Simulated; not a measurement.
# Heat capacity of TlBr from its phonons

TlBr in the cubic space group Fm3̄m, with a = 6.422 Å. The phonons behind the curve were computed with LDA from force constants that density-functional perturbation theory gave on 4 × 4 × 4 wavevectors, at the computed lattice constants.

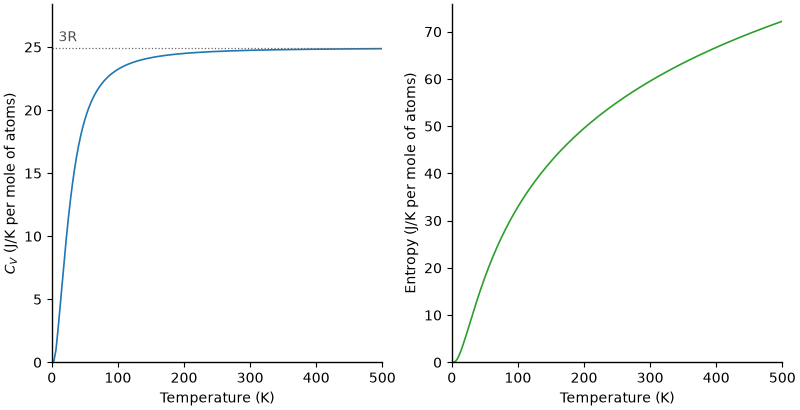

At 300 K the heat capacity is 24.7 J/K per mole of atoms, 99 % of the classical 3R = 24.9. It passes half of the classical value at 27 K. The highest phonon frequency is 114 cm⁻¹, which corresponds to 165 K: far below that temperature the stiffest modes are hardly excited. The vibrational entropy at 300 K is 59.5 J/K per mole of atoms. The calculation is harmonic and at constant volume, so a measured heat capacity at constant pressure lies somewhat higher at high temperature.

This is not the usual form of TlBr, which has the space group Pm3̄m.

Run time: 3.3 min on 2 threads of Arm Neoverse V1, shared host (DFPT phonons, LDA, TlBr, 2 atoms, k-mesh 8×8×8, cutoff 420 eV, q-mesh 4×4×4).
